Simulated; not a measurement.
# Preparing BaTiO3 (R3m) as a host crystal, part 2 of 3

Aim: the runs on the perfect crystal BaTiO3 (R3m) that a defect calculation needs first.

Plane-wave PAW DFT, PBEsol; relaxation of the defect-free supercell in its symmetry (the session's first sound run).

So far: Starting point; Defect free supercell relaxed in its symmetry.

### Step 3. Defect free supercell relaxed from displaced atoms

This step: plane-wave PAW DFT, PBEsol; relaxation of the defect-free supercell from random displacements, a test of the host's stability.

Input file pristine.rattled/input.yaml:

```yaml
crystal:
  lattice:
    - [5.6345952377, 3.2531350443, 4.6165931971]
    - [-5.6345952377, 3.2531350443, 4.6165931971]
    - [0.0, -6.5062701875, 4.6165931275]
  atoms:
    - { symbol: Ba, position: [0.000192783, 0.000192783, 0.000192783] }
    - { symbol: Ti, position: [0.2557185588, 0.2557185588, 0.2557185588] }
    - { symbol: O, position: [0.2442632416, 0.491112675, 0.2442632416] }
    - { symbol: O, position: [0.2442632416, 0.2442632416, 0.491112675] }
    - { symbol: O, position: [0.491112675, 0.2442632416, 0.2442632416] }
    - { symbol: Ba, position: [0.000192783, 0.000192783, 0.500192783] }
    - { symbol: Ti, position: [0.2557185588, 0.2557185588, 0.7557185588] }
    - { symbol: O, position: [0.2442632416, 0.491112675, 0.7442632416] }
    - { symbol: O, position: [0.2442632416, 0.2442632416, 0.991112675] }
    - { symbol: O, position: [0.491112675, 0.2442632416, 0.7442632416] }
    - { symbol: Ba, position: [0.000192783, 0.500192783, 0.000192783] }
    - { symbol: Ti, position: [0.2557185588, 0.7557185588, 0.2557185588] }
    - { symbol: O, position: [0.2442632416, 0.991112675, 0.2442632416] }
    - { symbol: O, position: [0.2442632416, 0.7442632416, 0.491112675] }
    - { symbol: O, position: [0.491112675, 0.7442632416, 0.2442632416] }
    - { symbol: Ba, position: [0.000192783, 0.500192783, 0.500192783] }
    - { symbol: Ti, position: [0.2557185588, 0.7557185588, 0.7557185588] }
    - { symbol: O, position: [0.2442632416, 0.991112675, 0.7442632416] }
    - { symbol: O, position: [0.2442632416, 0.7442632416, 0.991112675] }
    - { symbol: O, position: [0.491112675, 0.7442632416, 0.7442632416] }
    - { symbol: Ba, position: [0.500192783, 0.000192783, 0.000192783] }
    - { symbol: Ti, position: [0.7557185588, 0.2557185588, 0.2557185588] }
    - { symbol: O, position: [0.7442632416, 0.491112675, 0.2442632416] }
    - { symbol: O, position: [0.7442632416, 0.2442632416, 0.491112675] }
    - { symbol: O, position: [0.991112675, 0.2442632416, 0.2442632416] }
    - { symbol: Ba, position: [0.500192783, 0.000192783, 0.500192783] }
    - { symbol: Ti, position: [0.7557185588, 0.2557185588, 0.7557185588] }
    - { symbol: O, position: [0.7442632416, 0.491112675, 0.7442632416] }
    - { symbol: O, position: [0.7442632416, 0.2442632416, 0.991112675] }
    - { symbol: O, position: [0.991112675, 0.2442632416, 0.7442632416] }
    - { symbol: Ba, position: [0.500192783, 0.500192783, 0.000192783] }
    - { symbol: Ti, position: [0.7557185588, 0.7557185588, 0.2557185588] }
    - { symbol: O, position: [0.7442632416, 0.991112675, 0.2442632416] }
    - { symbol: O, position: [0.7442632416, 0.7442632416, 0.491112675] }
    - { symbol: O, position: [0.991112675, 0.7442632416, 0.2442632416] }
    - { symbol: Ba, position: [0.500192783, 0.500192783, 0.500192783] }
    - { symbol: Ti, position: [0.7557185588, 0.7557185588, 0.7557185588] }
    - { symbol: O, position: [0.7442632416, 0.991112675, 0.7442632416] }
    - { symbol: O, position: [0.7442632416, 0.7442632416, 0.991112675] }
    - { symbol: O, position: [0.991112675, 0.7442632416, 0.7442632416] }
basis:
  ecutwfc: 420
  xc_grid: 2
hamiltonian:
  xc: pbesol
kpoints:
  mp_grid: { grid: [1, 1, 1] }
scf:
  occupations: { method: fermi_dirac, width: 0.01 }
  max_iter: 100
  lower_state_search: "off"
output:
  forces: true
relax:
  f_tol: 0.015
  max_steps: 120
  random_displacement: { amplitude: 0.06, seed: 5873 }
checkpoint:
  write: "../pristine.rattled.run"
  compress: false
  write_wavefunctions: false
  write_every: 100000
```

Started as:

```sh
$ dft run input.yaml --threads 4 --pin off --max-ram 9420MiB --backend cpu --events-out ev --progress --plain --runs-dir out
```

Numbers of over 12 decimals in the logs are rounded to 6 here.

The log of the run:

```text
[...]
Crystal: 40 atoms, lattice volume = 507.736 Å³
Basis set: ecut = 420 eV, 9861 PW (Γ), exchange–correlation on 108×108×108 points (8 copies of the dense FFT grid, shifted against one another)
Bands: 200, of which v1, the nominal top of the filled ones, is band 160 counted from 1 (159 counted from 0)
Symmetry: 1 space group operations
k-points: 1
[...]
SCF iter   1: F=—  HF=-80215.365691 eV  |F-HF|=—  |Δ(HF+E_count)|=         —  Δρ=1.27e-2  dr2=5.71e-1  ethr=1.77e-3  ⟨swp⟩=6.0  Hψ=839  notcnv=0
[...]
SCF iter   6: F=-80215.202962 eV  HF=-80215.202961 eV  |F-HF|=9.89e-8  |Δ(HF+E_count)|=   1.94e-6  Δρ=1.32e-5  dr2=8.34e-7  ethr=1.76e-9  ⟨swp⟩=5.0  Hψ=660  notcnv=0
SCF 1 converged in 6 iterations: F = -80215.202962 eV  dr2 = 8.34e-7
[...]
relax step   1: F+E_penalty+E_count = -80215.20296155 eV  Δ(F+E_penalty+E_count) = +0.000e0 eV  max|allowed force component| = 3.167e0 eV/Å  Δτ_max = 0.0000 Å  (6 SCF iters, dr2 threshold 5.63e-6 eV, accepted)
[...]
relax step   2: F+E_penalty+E_count = -80216.43686252 eV  Δ(F+E_penalty+E_count) = -1.234e0 eV  max|allowed force component| = 2.043e0 eV/Å  Δτ_max = 0.1945 Å  (6 SCF iters, dr2 threshold 1.00e-4 eV, accepted)
relax step   3: F+E_penalty+E_count = -80216.91781528 eV  Δ(F+E_penalty+E_count) = -4.810e-1 eV  max|allowed force component| = 8.813e-1 eV/Å  Δτ_max = 0.1975 Å  (6 SCF iters, dr2 threshold 1.00e-4 eV, accepted)
relax step   4: F+E_penalty+E_count = -80217.63906800 eV  Δ(F+E_penalty+E_count) = -7.213e-1 eV  max|allowed force component| = 1.691e-1 eV/Å  Δτ_max = 0.1786 Å  (6 SCF iters, dr2 threshold 1.00e-4 eV, accepted)
relax step   5: F+E_penalty+E_count = -80217.65144566 eV  Δ(F+E_penalty+E_count) = -1.238e-2 eV  max|allowed force component| = 6.297e-2 eV/Å  Δτ_max = 0.0223 Å  (6 SCF iters, dr2 threshold 1.79e-6 eV, accepted)
relax step   6: F+E_penalty+E_count = -80217.65333978 eV  Δ(F+E_penalty+E_count) = -1.894e-3 eV  max|allowed force component| = 4.578e-3 eV/Å  Δτ_max = 0.0040 Å  (6 SCF iters, dr2 threshold 2.48e-7 eV, accepted)
iter 1 solved again at ethr=2.67e-11 eV; its pass at ethr=3.10e-3 eV (dr2=8.55e-8 eV) is discarded
[...]
SCF iter   6: F=-80217.653340 eV  HF=-80217.653340 eV  |F-HF|=2.91e-11  |Δ(HF+E_count)|=  1.31e-10  Δρ=1.44e-7  dr2=6.18e-11  ethr=1.00e-12  ⟨swp⟩=2.0  Hψ=377  notcnv=0
SCF 7 converged in 6 iterations: F = -80217.653340 eV  dr2 = 6.18e-11
relax step   7: F+E_penalty+E_count = -80217.65333978 eV  Δ(F+E_penalty+E_count) = -4.948e-10 eV  max|allowed force component| = 4.575e-3 eV/Å  Δτ_max = 0.0000 Å  (6 SCF iters, accepted)
SCF converged after 6 iterations
Free energy (F): -80217.653340 eV
[...]
Internal energy: -80217.653340 eV  (E = F + TS)
E sigma→0 (E₀):  -80217.653340 eV
Fermi energy:    11.767931 eV
[...]
--- Forces (eV/Å), atoms counted from 1 ---
  atom   1  Ba    -0.00025335    -0.00027180     0.00101275
  atom   2  Ti     0.00359193    -0.00043279     0.00089447
  atom   3  O     -0.00217323     0.00206692     0.00038866
  atom   4  O     -0.00008807     0.00047194    -0.00120268
  atom   5  O     -0.00107380     0.00057080    -0.00124857
  atom   6  Ba     0.00012740    -0.00085246    -0.00087613
  atom   7  Ti     0.00111385    -0.00006279    -0.00037426
  atom   8  O      0.00179238     0.00035071    -0.00101454
  atom   9  O      0.00058173    -0.00057596    -0.00218017
  atom  10  O      0.00077535    -0.00150571    -0.00085525
  atom  11  Ba     0.00094915     0.00013152     0.00143142
  atom  12  Ti    -0.00031337    -0.00132565     0.00083972
  atom  13  O     -0.00177243     0.00292041     0.00211415
  atom  14  O      0.00024242    -0.00214730     0.00159127
  atom  15  O      0.00117170     0.00118480    -0.00038867
  atom  16  Ba    -0.00111063    -0.00049783     0.00119249
  atom  17  Ti    -0.00269573    -0.00037204     0.00019645
  atom  18  O      0.00038832     0.00062213    -0.00189395
  atom  19  O     -0.00022363    -0.00030274     0.00137712
  atom  20  O      0.00045152     0.00131078    -0.00002223
  atom  21  Ba     0.00090614    -0.00016864     0.00168310
  atom  22  Ti     0.00201471    -0.00081384    -0.00457575
  atom  23  O     -0.00180764     0.00088710     0.00210704
  atom  24  O      0.00030615    -0.00263686     0.00214419
  atom  25  O      0.00036546     0.00043030    -0.00142792
  atom  26  Ba    -0.00048661     0.00033992     0.00106812
  atom  27  Ti     0.00024114    -0.00012682     0.00158192
  atom  28  O      0.00089770     0.00039466    -0.00005876
  atom  29  O     -0.00002712    -0.00239456    -0.00182075
  atom  30  O      0.00037669    -0.00071023     0.00001947
  atom  31  Ba    -0.00125668    -0.00072651     0.00047509
  atom  32  Ti    -0.00145744    -0.00006274     0.00038874
  atom  33  O     -0.00278704     0.00013920    -0.00269381
  atom  34  O      0.00122928    -0.00211892    -0.00075473
  atom  35  O     -0.00013466     0.00140595     0.00121747
  atom  36  Ba    -0.00119348    -0.00027303     0.00018922
  atom  37  Ti    -0.00268657     0.00157154    -0.00213440
  atom  38  O     -0.00065328     0.00186017     0.00024977
  atom  39  O      0.00197005     0.00011901    -0.00034399
  atom  40  O      0.00270246     0.00160936     0.00168120
  max |Σ_I F_I| component: 2.27e-5 eV/Å
--- Relaxed structure (7 steps of the walk, 7 accepted, 0 SCFs on fresh bases) ---
  F+E_penalty+E_count = -80217.65333978 eV   max|allowed force component| = 4.575e-3 eV/Å
  atoms:
    - { symbol: Ba, position: [0.003693, 0.003654, 0.004975] }
    - { symbol: Ti, position: [0.262735, 0.262727, 0.264098] }
    - { symbol: O, position: [0.238566, 0.488249, 0.239866] }
    - { symbol: O, position: [0.238527, 0.238447, 0.489661] }
    - { symbol: O, position: [0.488302, 0.238374, 0.239845] }
    - { symbol: Ba, position: [0.003706, 0.003639, 0.505018] }
    - { symbol: Ti, position: [0.262756, 0.262771, 0.764063] }
    - { symbol: O, position: [0.238419, 0.488318, 0.739820] }
    - { symbol: O, position: [0.238522, 0.238527, 0.989624] }
    - { symbol: O, position: [0.488310, 0.238577, 0.739789] }
    - { symbol: Ba, position: [0.003651, 0.503625, 0.004985] }
    - { symbol: Ti, position: [0.262741, 0.762695, 0.264045] }
    - { symbol: O, position: [0.238394, 0.988217, 0.239813] }
    - { symbol: O, position: [0.238471, 0.738474, 0.489608] }
    - { symbol: O, position: [0.488303, 0.738525, 0.239851] }
    - { symbol: Ba, position: [0.003675, 0.503657, 0.504987] }
    - { symbol: Ti, position: [0.262778, 0.762685, 0.764079] }
    - { symbol: O, position: [0.238548, 0.988268, 0.739900] }
    - { symbol: O, position: [0.238487, 0.738400, 0.989626] }
    - { symbol: O, position: [0.488298, 0.738410, 0.739841] }
    - { symbol: Ba, position: [0.503665, 0.003670, 0.004998] }
    - { symbol: Ti, position: [0.762792, 0.262731, 0.264090] }
    - { symbol: O, position: [0.738445, 0.488244, 0.239809] }
    - { symbol: O, position: [0.738486, 0.238458, 0.489606] }
    - { symbol: O, position: [0.988361, 0.238545, 0.239862] }
    - { symbol: Ba, position: [0.503675, 0.003623, 0.504992] }
    - { symbol: Ti, position: [0.762746, 0.262728, 0.764051] }
    - { symbol: O, position: [0.738507, 0.488298, 0.739816] }
    - { symbol: O, position: [0.738558, 0.238517, 0.989604] }
    - { symbol: O, position: [0.988297, 0.238467, 0.739770] }
    - { symbol: Ba, position: [0.503694, 0.503617, 0.005007] }
    - { symbol: Ti, position: [0.762771, 0.762734, 0.264056] }
    - { symbol: O, position: [0.738671, 0.988296, 0.239807] }
    - { symbol: O, position: [0.738495, 0.738534, 0.489608] }
    - { symbol: O, position: [0.988294, 0.738323, 0.239813] }
    - { symbol: Ba, position: [0.503709, 0.503649, 0.504971] }
    - { symbol: Ti, position: [0.762737, 0.762715, 0.764120] }
    - { symbol: O, position: [0.738417, 0.988272, 0.739871] }
    - { symbol: O, position: [0.738431, 0.738504, 0.989669] }
    - { symbol: O, position: [0.988252, 0.738515, 0.739854] }
```

Elapsed: 16 s, on 4 threads of Arm Neoverse V1, shared host; peak memory 0.63 GiB; 61 s of CPU time.

The steps of the relaxation:

```csv
step,energy less that of the first step (eV),largest force component (eV/Å)
1,0.0000,3.1674
2,-1.2339,2.0434
3,-1.7149,0.8813
4,-2.4361,0.1691
5,-2.4485,0.0630
6,-2.4504,0.0046
7,-2.4504,0.0046
```

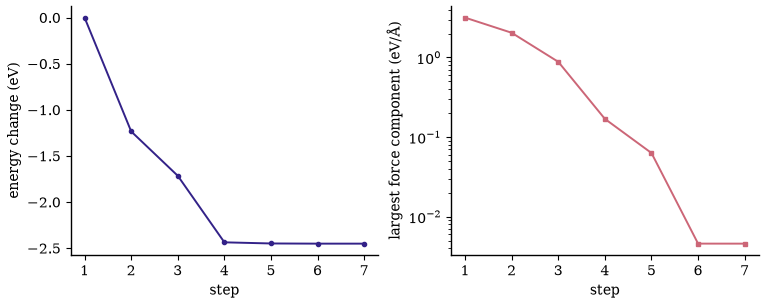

Energy and largest force along the relaxation.

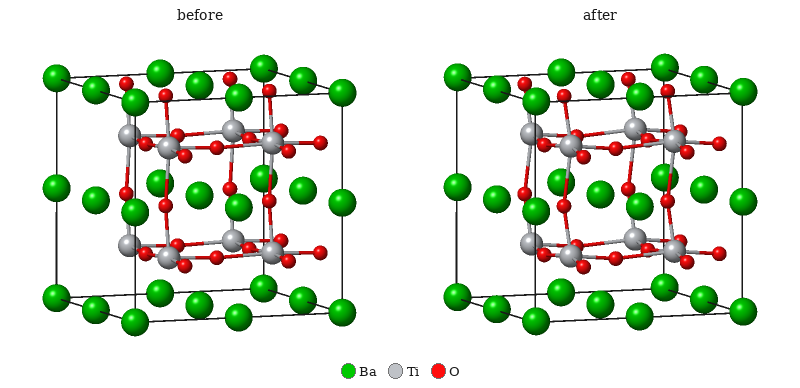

The structure before and after the relaxation, drawn at the same scale.

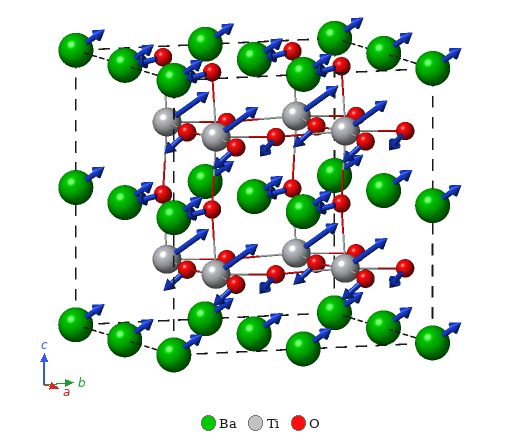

Displacements in the relaxation from the typed sites, exaggerated, the mean shift taken out; the longest in the cell stands for 0.11 Å. Some periodic images of atoms are drawn too.

The atoms that moved most (Å, from the sites as typed, ahead of the random displacement, the mean shift of all atoms taken out):

```csv
atom,dx,dy,dz,length
Ti22,0.000,0.000,0.108,0.108
Ti7,0.000,0.000,0.108,0.108
Ti37,0.000,0.000,0.108,0.108
Ti32,0.000,0.000,0.108,0.108
Ti2,0.000,0.000,0.108,0.108
Ti17,0.000,0.000,0.108,0.108
Ti27,0.000,0.000,0.108,0.108
Ti12,0.000,0.000,0.108,0.108
```

The relaxed structure:

```xyz
40
Lattice="5.6346 3.2531 4.6166 -5.6346 3.2531 4.6166 0.0000 -6.5063 4.6166" Properties=species:S:1:pos:R:3 pbc="T T T"
Ba    0.0002   -0.0085    0.0569
Ti    0.0000   -0.0089    3.6451
O    -1.4069    0.8038    4.4628
O     0.0004   -1.6342    4.4626
O     1.4082    0.8035    4.4620
Ba    0.0004   -3.2619    2.3654
Ti   -0.0001   -3.2616    5.9535
O    -1.4081   -2.4493    6.7705
O     0.0000   -4.8869    6.7710
O     1.4071   -2.4486    6.7710
Ba   -2.8172    1.6178    2.3649
Ti   -2.8170    1.6179    5.9530
O    -4.2249    2.4300    6.7699
O    -2.8173   -0.0074    6.7705
O    -1.4099    2.4305    6.7711
Ba   -2.8172   -1.6352    4.6735
Ti   -2.8168   -1.6353    8.2616
O    -4.2244   -0.8230    9.0795
O    -2.8168   -3.2608    9.0786
O    -1.4093   -0.8230    9.0788
Ba    2.8173    1.6179    2.3652
Ti    2.8176    1.6179    5.9536
O     1.4098    2.4303    6.7702
O     2.8175   -0.0074    6.7705
O     4.2249    2.4307    6.7715
Ba    2.8176   -1.6353    4.6733
Ti    2.8174   -1.6351    8.2615
O     1.4098   -0.8225    9.0791
O     2.8175   -3.2601    9.0794
O     4.2250   -0.8223    9.0787
Ba    0.0004    3.2443    4.6735
Ti    0.0002    3.2447    8.2617
O    -1.4065    4.0578    9.0798
O    -0.0002    1.6195    9.0792
O     1.4085    4.0566    9.0782
Ba    0.0003   -0.0084    6.9818
Ti    0.0001   -0.0091   10.5700
O    -1.4078    0.8034   11.3871
O    -0.0004   -1.6344   11.3873
O     1.4072    0.8037   11.3874
```

The relaxation ends 61 meV an atom lower than the displaced start, with a largest force component of 0.0046 eV/Å.

### Step 4. Host on a dense mesh

This step: plane-wave PAW DFT, PBEsol; single point of the defect-free host, a test of the k-point sampling.

System of this step: BaTiO3 (R3m). It takes space group R3m (No. 160, trigonal). The conventional cell has a = 5.635 Å, b = 5.635 Å, c = 6.925 Å, α = 90.00°, β = 90.00°, γ = 120.00°. Ba has 12 O at 2.76 to 2.89 Å nearest. Ti has 6 O at 1.88 to 2.12 Å nearest. Nearest to O lie 2 Ti at 1.88 to 2.12 Å and 4 Ba at 2.76 to 2.89 Å. Farther neighbours and most contacts between anions are not listed.

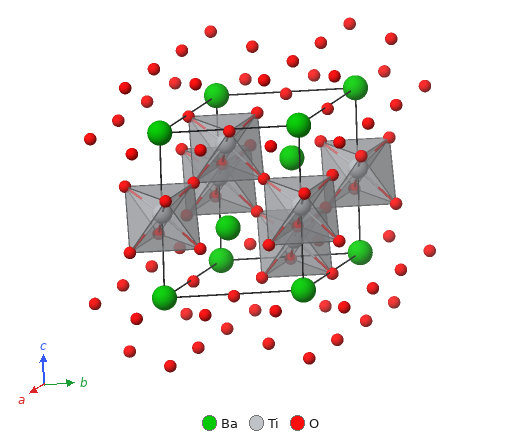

The cell of this step (barium green, titanium light grey, oxygen red). Some periodic images of atoms are drawn too.

Input file dense/input.yaml:

```yaml
crystal:
  lattice:
    - [2.8172976188, 1.6265675222, 2.3082965986]
    - [-2.8172976188, 1.6265675222, 2.3082965986]
    - [0.0, -3.2531350937, 2.3082965637]
  atoms:
    - { symbol: Ba, position: [0.0003855659, 0.0003855659, 0.0003855659] }
    - { symbol: Ti, position: [0.5114371177, 0.5114371177, 0.5114371177] }
    - { symbol: O, position: [0.4885264832, 0.98222535, 0.4885264832] }
    - { symbol: O, position: [0.4885264832, 0.4885264832, 0.98222535] }
    - { symbol: O, position: [0.98222535, 0.4885264832, 0.4885264832] }
basis:
  ecutwfc: 420
  xc_grid: 2
hamiltonian:
  xc: pbesol
kpoints:
  mp_grid: { grid: [7, 7, 7] }
scf:
  occupations: { method: fermi_dirac, width: 0.01 }
  max_iter: 100
  lower_state_search: "off"
checkpoint:
  write: "../dense.run"
  compress: false
  write_wavefunctions: false
  write_every: 100000
```

The log of the run:

```text
[...]
Crystal: 5 atoms, lattice volume = 63.467 Å³
Basis set: ecut = 420 eV, 1237 PW (Γ), exchange–correlation on 54×54×54 points (8 copies of the dense FFT grid, shifted against one another)
Bands: 25, of which v1, the nominal top of the filled ones, is band 20 counted from 1 (19 counted from 0)
Symmetry: 6 space group operations
[...]
k-points: 44 of 343 (time reversal used)
[...]
SCF iter   1: F=—  HF=-10027.518647 eV  |F-HF|=—  |Δ(HF+E_count)|=         —  Δρ=1.70e-2  dr2=1.58e-1  ethr=1.77e-3  ⟨swp⟩=6.4  Hψ=5601  notcnv=0
[...]
SCF iter   6: F=-10027.483966 eV  HF=-10027.483966 eV  |F-HF|=1.62e-9  |Δ(HF+E_count)|=   5.29e-8  Δρ=7.08e-6  dr2=1.82e-8  ethr=2.50e-10  ⟨swp⟩=3.7  Hψ=3047  notcnv=0
SCF 1 converged in 6 iterations: F = -10027.483966 eV  dr2 = 1.82e-8
[...]
SCF converged after 6 iterations
Free energy (F): -10027.483966 eV
[...]
Internal energy: -10027.483966 eV  (E = F + TS)
E sigma→0 (E₀):  -10027.483966 eV
Fermi energy:    11.387647 eV
[...]
```

The job ended after 2 s (4 threads; peak memory 0.4 GiB).

(Continued in part 3 of 3.)

[Logs are printed without paths, hosts, clocks, repeated set-up lines and the standing remarks that a program may print on its own settings, such as how far it seeks lower states.]

[Hosts, paths, dates, database ids (printed as entryN), source tags and the programs' standing remarks are cut or masked in the printed files.]

[Runs of the host that timed out are not shown.]

[For some hosts the program warned that the k-mesh of the response run may be too coarse for force constants and the static dielectric constant; such warnings are not always shown.]
